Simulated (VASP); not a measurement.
# Gap of GaCuSe2, level by level, part 2 of 5

Which functional reproduces the measured band gap of GaCuSe2, and what does it cost? The start is a cell from a database of measured crystal structures.

VASP 6.6.1, plane waves and PAW; the level of theory is named at each step.

Still holding for the runs below: Spin-orbit coupling is off here; it would split degenerate levels, and it lifts a valence top of Se p states by about 0.1 eV.

So far, least gap on mesh and path (eV): step 2 (bands, level LDA) 0.121.

### Step 3. Bands with PBEsol

This step: PBEsol; plane waves and PAW (Ga_d, Cu, Se) (VASP 6.6.1).

PBEsol restores the gradient expansion of exchange and is tuned for the cells of solids.

INCAR reads:

```
SYSTEM = GaCuSe2
PREC = Accurate
ENCUT = 400
EDIFF = 1E-06
NELM = 100
ISMEAR = 0
SIGMA = 0.02
LREAL = .FALSE.
ALGO = Normal
GGA = PS
NBANDS = 56
LASPH = .TRUE.
LORBIT = 11
LWAVE = .FALSE.
LCHARG = .FALSE.
KPAR = 8
```

POSCAR reads:

```
GaCuSe2
1.0
   -2.8095500000      2.8095500000      5.5130000000
    2.8095500000     -2.8095500000      5.5130000000
    2.8095500000      2.8095500000     -5.5130000000
Ga Cu Se
2 2 4
Direct
    0.5000000000      0.5000000000      0.0000000000
    0.2500000000      0.7500000000      0.5000000000
    0.0000000000      0.0000000000      0.0000000000
    0.7500000000      0.2500000000      0.5000000000
    0.3750000000      0.3756200000      0.5006200000
    0.6243800000      0.1250000000      0.9993800000
    0.8750000000      0.8743800000      0.4993800000
    0.1256200000      0.6250000000      0.0006200000
```

KPOINTS reads:

```
Automatic mesh
0
Gamma
4 4 4
0 0 0
```

KPOINTS_OPT reads:

```
Line mode
12
Line-mode
Reciprocal
  0.00000000   0.00000000   0.00000000 GAMMA
  0.00000000   0.00000000   0.50000000 X

  0.00000000   0.00000000   0.50000000 X
 -0.12985765   0.12985765   0.50000000 Y

 -0.12985765   0.12985765   0.50000000 Y
 -0.31492883   0.31492883   0.31492883 S

 -0.31492883   0.31492883   0.31492883 S
  0.00000000   0.00000000   0.00000000 GAMMA

  0.00000000   0.00000000   0.00000000 GAMMA
  0.50000000   0.50000000  -0.50000000 Z

  0.50000000   0.50000000  -0.50000000 Z
  0.31492883   0.68507117  -0.31492883 S1

  0.31492883   0.68507117  -0.31492883 S1
  0.00000000   0.50000000   0.00000000 N

  0.00000000   0.50000000   0.00000000 N
  0.25000000   0.25000000   0.25000000 P

  0.25000000   0.25000000   0.25000000 P
  0.50000000   0.50000000  -0.12985765 Y1

  0.50000000   0.50000000  -0.12985765 Y1
  0.50000000   0.50000000  -0.50000000 Z

  0.00000000   0.00000000   0.50000000 X
  0.25000000   0.25000000   0.25000000 P
```

Potentials, in the order of the species: Ga_d, Cu and Se (PBE family, release 64).

Run with:

```console
> mpirun -np 8 vasp_std
```

The program printed:

```text
[banner, memory and clock lines left out]
running    8 mpi-ranks, on    1 nodes
 distrk:  each k-point on    1 cores,    8 groups
 distr:  one band on    1 cores,    1 groups

 POSCAR found type information on POSCAR GaCuSe
 POSCAR found :  3 types and       8 ions
 [... a notice as in an earlier step ...]

 [... a notice as in an earlier step ...]

 LDA part: xc-table for (Slater+PW92), standard interpolation
 POSCAR, INCAR and KPOINTS ok, starting setup
 FFT: planning ... GRIDC
 FFT: planning ... GRID_SOFT
 FFT: planning ... GRID
 WAVECAR not read
 entering main loop
       N       E                     dE             d eps       ncg     rms          rms(c)
DAV:   1     0.654814675474E+03    0.65481E+03   -0.25370E+04  1624   0.144E+03
DAV:   2     0.837016303304E+02   -0.57111E+03   -0.52944E+03  1480   0.451E+02
DAV:   3    -0.288633899541E+02   -0.11257E+03   -0.10786E+03  1752   0.159E+02
DAV:   4    -0.360063745631E+02   -0.71430E+01   -0.70801E+01  1920   0.430E+01
DAV:   5    -0.362129032422E+02   -0.20653E+00   -0.20641E+00  1912   0.787E+00    0.127E+01
DAV:   6    -0.365947925055E+02   -0.38189E+00   -0.25972E+01  2040   0.744E+01    0.972E+00
DAV:   7    -0.343638025224E+02    0.22310E+01   -0.70228E+00  1976   0.553E+01    0.349E+00
DAV:   8    -0.344332945178E+02   -0.69492E-01   -0.18688E+00  2344   0.176E+01    0.275E+00
DAV:   9    -0.343617077527E+02    0.71587E-01   -0.82980E-01  1976   0.136E+01    0.817E-01
DAV:  10    -0.343498223432E+02    0.11885E-01   -0.57293E-02  2144   0.419E+00    0.128E-01
DAV:  11    -0.343509252366E+02   -0.11029E-02   -0.90432E-03  1928   0.388E-01    0.814E-02
DAV:  12    -0.343509575866E+02   -0.32350E-04   -0.29233E-04  2304   0.242E-01    0.516E-02
DAV:  13    -0.343509421914E+02    0.15395E-04   -0.10971E-04  2192   0.152E-01    0.164E-02
DAV:  14    -0.343509428250E+02   -0.63368E-06   -0.24897E-05  2288   0.506E-02    0.903E-03
DAV:  15    -0.343509429972E+02   -0.17219E-06   -0.18246E-06  1168   0.159E-02
   1 F= -.34350943E+02 E0= -.34350943E+02  d E =-.596962E-11
 Start KPOINTS_OPT (optional k-point list driver)
k-point batch [1-13\132]
       N       E                     dE             ncg
DAV:   1     0.540880428058E+04   -0.62758E+04     1600
DAV:   2    -0.195262025341E+04   -0.73614E+04     1496
DAV:   3    -0.340241813275E+04   -0.14498E+04     1696
DAV:   4    -0.349289580155E+04   -0.90478E+02     1904
DAV:   5    -0.349550432469E+04   -0.26085E+01     1784
DAV:   6    -0.349561323290E+04   -0.10891E+00     2152
DAV:   7    -0.349561557460E+04   -0.23417E-02     1936
DAV:   8    -0.349561564131E+04   -0.66708E-04     2216
DAV:   9    -0.349561564196E+04   -0.65088E-06     1256
[...]
k-point batch [131-132\132]
       N       E                     dE             ncg
DAV:   1     0.183146763152E+05   -0.24511E+04      248
DAV:   2     0.171997937355E+05   -0.11149E+04      232
DAV:   3     0.169715642660E+05   -0.22823E+03      256
DAV:   4     0.169576916897E+05   -0.13873E+02      296
DAV:   5     0.169572678203E+05   -0.42387E+00      272
DAV:   6     0.169572514015E+05   -0.16419E-01      304
DAV:   7     0.169572506117E+05   -0.78980E-03      320
DAV:   8     0.169572506037E+05   -0.79810E-05      312
DAV:   9     0.169572506035E+05   -0.26693E-06      216
```

Elapsed: 76 s, on 8 MPI ranks of Intel Xeon 6975P-C (Granite Rapids), shared host; peak memory 3.5 GiB.

OUTCAR, selected parts (step 3):

```text
 Found     13 irreducible k-points:

   NELECT =      72.0000    total number of electrons

 E-fermi :   3.9722

 k-point     1 :       0.0000    0.0000    0.0000
  band No.  band energies     occupation
    ...
     32       2.2176      2.00000
     33       2.3225      2.00000
     34       3.7612      2.00000
     35       3.7612      2.00000
     36       3.8893      2.00000
     37       4.0670      0.00000
     38       5.7021      0.00000
     39       6.1220      0.00000
     40       7.8450      0.00000
     41       7.8450      0.00000
    ...

 k-point     2 :       0.2500    0.0000    0.0000
  band No.  band energies     occupation
    ...
     32       2.3666      2.00000
     33       2.4288      2.00000
     34       2.8017      2.00000
     35       3.2660      2.00000
     36       3.6425      2.00000
     37       5.4769      0.00000
     38       6.4189      0.00000
     39       6.6514      0.00000
     40       7.1675      0.00000
     41       7.3856      0.00000
    ...

  Total       -0.9216641     -0.9216641     -0.6774182      0.0000000     -0.0000000      0.0000000
  in kB       -8.4832393     -8.4832393     -6.2351363      0.0000000     -0.0000000      0.0000000
  external PRESSURE =      -7.7338716 kB  Pullay stress =       0.0000000 kB

 POSITION                                       TOTAL-FORCE (eV/Angst)
 -----------------------------------------------------------------------------------
      0.00000      0.00000      5.51300        -0.000000      0.000000     -0.000000
      2.80955     -0.00000      2.75650        -0.000000      0.000000     -0.000000
      0.00000      0.00000      0.00000        -0.000000      0.000000      0.000000
     -0.00000      2.80955      2.75650        -0.000000      0.000000      0.000000
      1.40826      1.40478      1.37825        -0.404727      0.000000     -0.000000
      1.40477      4.21084     -1.37825        -0.000000      0.404727      0.000000
      1.40129      1.40477      6.89125         0.404727      0.000000      0.000000
      1.40478     -1.40129      4.13475        -0.000000     -0.404727     -0.000000
 -----------------------------------------------------------------------------------
    total drift:                               -0.000005     -0.000005     -0.000007

  FREE ENERGIE OF THE ION-ELECTRON SYSTEM (eV)
  ---------------------------------------------------
  free  energy   TOTEN  =       -34.3509429972 eV

  energy  without entropy=      -34.3509429972  energy(sigma->0) =      -34.35094300

 total charge
# of ion       s       p       d       tot
------------------------------------------
    1        0.874   0.745  10.027  11.645
    2        0.874   0.745  10.027  11.645
    3        0.368   0.337   9.270   9.976
    4        0.368   0.337   9.270   9.976
    5        1.445   2.379   0.050   3.874
    6        1.445   2.379   0.050   3.874
    7        1.445   2.379   0.050   3.874
    8        1.445   2.379   0.050   3.874
--------------------------------------------------
tot          8.264  11.682  38.794  58.740

[... 9 parts as in an earlier step ...]

[... 5 further parts left out ...]
```

The PAW data sets were made with PBE, which is usual practice but a small mismatch for other functionals.

This step gave:

| Item | Value |
| --- | --- |
| free energy (TOTEN) | -34.35 eV |
| Fermi energy | 3.972 eV |
| pressure | -0.7734 GPa |
| least gap on mesh and path | 0.1777 eV |
| least direct gap on mesh and path | 0.1777 eV |

Electronic bands along the path, in eV, zero at the valence-band top; v1 is the highest filled band, c1 the lowest empty one:

| point | v4 | v3 | v2 | v1 | c1 | c2 | c3 | c4 |
| --- | --- | --- | --- | --- | --- | --- | --- | --- |
| Γ | -1.57 | -0.13 | -0.13 | 0.00 | 0.18 | 1.81 | 2.23 | 3.96 |
| X | -0.83 | -0.83 | -0.51 | -0.51 | 1.15 | 1.15 | 3.28 | 3.28 |
| Y | -0.87 | -0.87 | -0.71 | -0.71 | 1.44 | 1.44 | 3.81 | 3.81 |
| S | -1.44 | -1.23 | -0.75 | -0.57 | 1.94 | 2.41 | 2.45 | 3.39 |
| Γ | -1.57 | -0.13 | -0.13 | 0.00 | 0.18 | 1.81 | 2.23 | 3.96 |
| Z | -1.25 | -1.25 | -0.93 | -0.93 | 1.84 | 1.84 | 1.87 | 1.87 |
| S1 | -1.44 | -1.23 | -0.75 | -0.57 | 1.94 | 2.41 | 2.45 | 3.39 |
| N | -1.36 | -1.25 | -1.12 | -0.57 | 2.19 | 2.57 | 3.17 | 4.09 |
| P | -0.87 | -0.87 | -0.69 | -0.69 | 1.61 | 1.61 | 2.99 | 2.99 |
| Y1 | -0.87 | -0.87 | -0.71 | -0.71 | 1.44 | 1.44 | 3.81 | 3.81 |
| Z | -1.25 | -1.25 | -0.93 | -0.93 | 1.84 | 1.84 | 1.87 | 1.87 |
| jump to X | -0.83 | -0.83 | -0.51 | -0.51 | 1.15 | 1.15 | 3.28 | 3.28 |
| P | -0.87 | -0.87 | -0.69 | -0.69 | 1.61 | 1.61 | 2.99 | 2.99 |

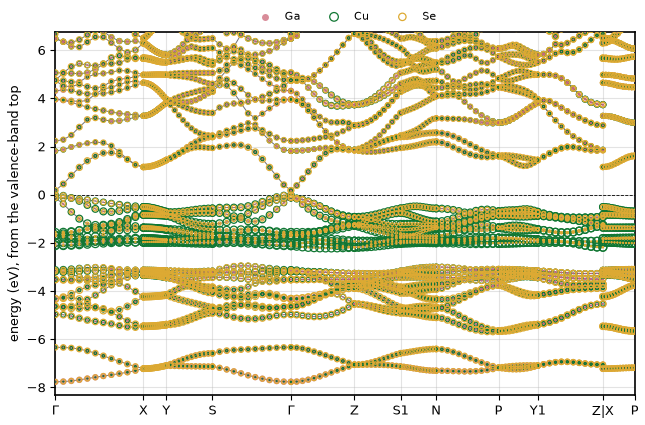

Electronic bands along the path; dots are coloured as in the legend, and their area grows with the weight.

Force by atom:

| atom | x (eV/Å) | y (eV/Å) | z (eV/Å) | size |
| --- | --- | --- | --- | --- |
| Ga1 | 0.000 | 0.000 | 0.000 | 0.000 |
| Ga2 | 0.000 | 0.000 | 0.000 | 0.000 |
| Cu3 | 0.000 | 0.000 | 0.000 | 0.000 |
| Cu4 | 0.000 | 0.000 | 0.000 | 0.000 |
| Se5 | -0.405 | 0.000 | 0.000 | 0.405 |
| Se6 | 0.000 | 0.405 | 0.000 | 0.405 |
| Se7 | 0.405 | 0.000 | 0.000 | 0.405 |
| Se8 | 0.000 | -0.405 | 0.000 | 0.405 |

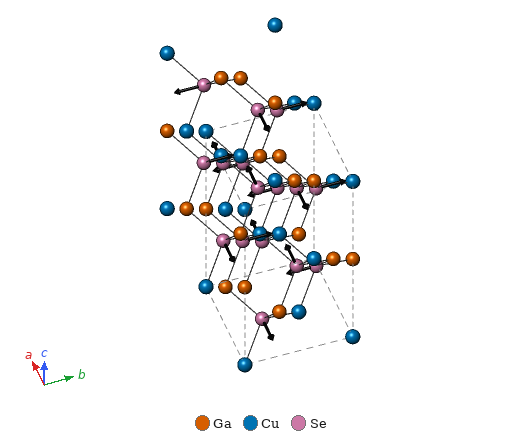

Force as arrows, the longest 0.405 eV/Å. Bonds to atoms that aren't drawn are left out. 2×1×1 conventional cells are drawn. Some periodic images of atoms are drawn too.

The gap is 0.18 eV, direct at Γ. Against LDA that is +0.06 eV; the cost is about the same. The gap lies -1.52 eV from the measured 1.70 eV.

### Step 4. Bands with PBE

This step: PBE; plane waves and PAW (Ga_d, Cu, Se) (VASP 6.6.1).

PBE, the usual starting point, adds the gradient of the density.

Changes to INCAR since step 3:

```diff
@@ -9,3 +9,3 @@
 ALGO = Normal
-GGA = PS
+GGA = PE
 NBANDS = 56
```

POSCAR is that of step 3.

KPOINTS is that of step 3.

KPOINTS_OPT is that of step 3.

Run with:

```console
> mpirun -np 8 vasp_std
```

The program printed:

```text
[banner, memory and clock lines left out]
running    8 mpi-ranks, on    1 nodes
[...]
[... a notice as in an earlier step ...]

 LDA part: xc-table for (Slater+PW92), standard interpolation
 POSCAR, INCAR and KPOINTS ok, starting setup
[...]
entering main loop
       N       E                     dE             d eps       ncg     rms          rms(c)
DAV:   1     0.658712813414E+03    0.65871E+03   -0.25426E+04  1640   0.144E+03
DAV:   2     0.867989569620E+02   -0.57191E+03   -0.53020E+03  1496   0.453E+02
DAV:   3    -0.253377962447E+02   -0.11214E+03   -0.10732E+03  1712   0.159E+02
DAV:   4    -0.323818755008E+02   -0.70441E+01   -0.69853E+01  1936   0.429E+01
[...]
DAV:  13    -0.310221380882E+02    0.45244E-05   -0.80857E-05  2160   0.130E-01    0.173E-02
DAV:  14    -0.310221364600E+02    0.16282E-05   -0.23232E-05  2192   0.650E-02    0.411E-03
DAV:  15    -0.310221372331E+02   -0.77309E-06   -0.47122E-06  1448   0.130E-02
   1 F= -.31022137E+02 E0= -.31022137E+02  d E =-.125001E-11
 Start KPOINTS_OPT (optional k-point list driver)
k-point batch [1-13\132]
       N       E                     dE             ncg
DAV:   1     0.556930324478E+04   -0.61153E+04     1600
DAV:   2    -0.181821128376E+04   -0.73875E+04     1496
DAV:   3    -0.327076071933E+04   -0.14525E+04     1712
DAV:   4    -0.336102848288E+04   -0.90268E+02     1896
[...]
DAV:   8    -0.336375502909E+04   -0.71516E-04     2136
DAV:   9    -0.336375503040E+04   -0.13129E-05     1344
DAV:  10    -0.336375503053E+04   -0.13046E-06     1064
[...]
k-point batch [131-132\132]
       N       E                     dE             ncg
DAV:   1     0.183373130337E+05   -0.24284E+04      248
DAV:   2     0.172194493828E+05   -0.11179E+04      232
DAV:   3     0.169916808928E+05   -0.22777E+03      264
DAV:   4     0.169779315294E+05   -0.13749E+02      288
DAV:   5     0.169775170237E+05   -0.41451E+00      272
DAV:   6     0.169775000580E+05   -0.16966E-01      328
DAV:   7     0.169774997670E+05   -0.29104E-03      296
DAV:   8     0.169774997585E+05   -0.84954E-05      336
DAV:   9     0.169774997584E+05   -0.78264E-07      192
```

The job ended after 76 s (8 MPI ranks; peak memory 3.4 GiB).

OUTCAR, selected parts (step 4):

```text
  Total        2.9917037      2.9917037      3.1573224      0.0000000      0.0000000      0.0000000
  in kB       27.5364308     27.5364308     29.0608287      0.0000000      0.0000000      0.0000000
  external PRESSURE =      28.0445634 kB  Pullay stress =       0.0000000 kB

 POSITION                                       TOTAL-FORCE (eV/Angst)
 -----------------------------------------------------------------------------------
      0.00000      0.00000      5.51300        -0.000000     -0.000000      0.000000
      2.80955     -0.00000      2.75650        -0.000000     -0.000000     -0.000000
      0.00000      0.00000      0.00000         0.000000     -0.000000      0.000000
     -0.00000      2.80955      2.75650         0.000000     -0.000000      0.000000
      1.40826      1.40478      1.37825        -0.373434     -0.000000      0.000000
      1.40477      4.21084     -1.37825        -0.000000      0.373434     -0.000000
      1.40129      1.40477      6.89125         0.373434     -0.000000     -0.000000
      1.40478     -1.40129      4.13475        -0.000000     -0.373434      0.000000
 -----------------------------------------------------------------------------------
    total drift:                               -0.000013     -0.000013     -0.000018

  FREE ENERGIE OF THE ION-ELECTRON SYSTEM (eV)
  ---------------------------------------------------
  free  energy   TOTEN  =       -31.0221372331 eV

  energy  without entropy=      -31.0221372331  energy(sigma->0) =      -31.02213723

[... 2 parts as in an earlier step ...]

[... 1 further part left out ...]
[key lines of the parts left out:]
E-fermi :   4.2007
```

At this level the cell is under a pressure of 2.8 GPa, so at these settings it is away from equilibrium.

The electronic bands at the labelled points (eV, zero at the valence-band top; v1 is the highest filled band, c1 the lowest empty one):

| point | v4 | v3 | v2 | v1 | c1 | c2 | c3 | c4 |
| --- | --- | --- | --- | --- | --- | --- | --- | --- |
| Γ | -1.53 | -0.13 | -0.13 | 0.00 | 0.25 | 1.91 | 2.28 | 4.00 |
| X | -0.82 | -0.82 | -0.50 | -0.50 | 1.20 | 1.20 | 3.34 | 3.34 |
| Y | -0.86 | -0.86 | -0.70 | -0.70 | 1.48 | 1.48 | 3.86 | 3.86 |
| S | -1.41 | -1.20 | -0.74 | -0.56 | 1.98 | 2.42 | 2.52 | 3.47 |
| Γ | -1.53 | -0.13 | -0.13 | 0.00 | 0.25 | 1.91 | 2.28 | 4.00 |
| Z | -1.23 | -1.23 | -0.91 | -0.91 | 1.88 | 1.88 | 1.97 | 1.97 |
| S1 | -1.41 | -1.20 | -0.74 | -0.56 | 1.98 | 2.42 | 2.52 | 3.47 |
| N | -1.34 | -1.22 | -1.10 | -0.56 | 2.21 | 2.60 | 3.24 | 4.15 |
| P | -0.85 | -0.85 | -0.68 | -0.68 | 1.64 | 1.64 | 3.06 | 3.06 |
| Y1 | -0.86 | -0.86 | -0.70 | -0.70 | 1.48 | 1.48 | 3.86 | 3.86 |
| Z | -1.23 | -1.23 | -0.91 | -0.91 | 1.88 | 1.88 | 1.97 | 1.97 |
| jump to X | -0.82 | -0.82 | -0.50 | -0.50 | 1.20 | 1.20 | 3.34 | 3.34 |
| P | -0.85 | -0.85 | -0.68 | -0.68 | 1.64 | 1.64 | 3.06 | 3.06 |

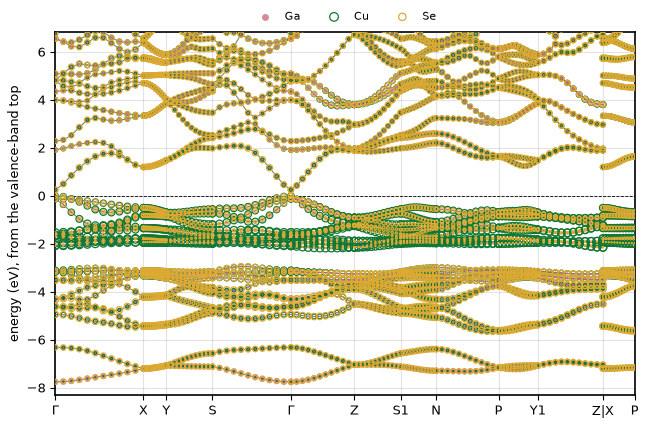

Electronic bands along the path; dots are coloured as in the legend, and their area grows with the weight.

The gap is 0.25 eV, direct at Γ. Against LDA that is +0.13 eV; the cost is about the same. The gap lies -1.45 eV from the measured 1.70 eV.

(Continued in part 3 of 5.)

[Lines on the potential files, build, host, timing and source positions are cut from VASP's logs without a mark.]

[Logs are printed without paths, hosts, clocks, repeated set-up lines and the standing remarks that a program may print on its own settings, such as how far it seeks lower states.]

[Hosts, paths, dates, database ids (printed as entryN), source tags and the programs' standing remarks are cut or masked in the printed files.]

[A measured line is paired with the nearest computed mode of its activity, which favours agreement.]

[In band tables of VASP the shares of atoms and orbitals are scaled to a sum of 1 inside the atoms' spheres.]
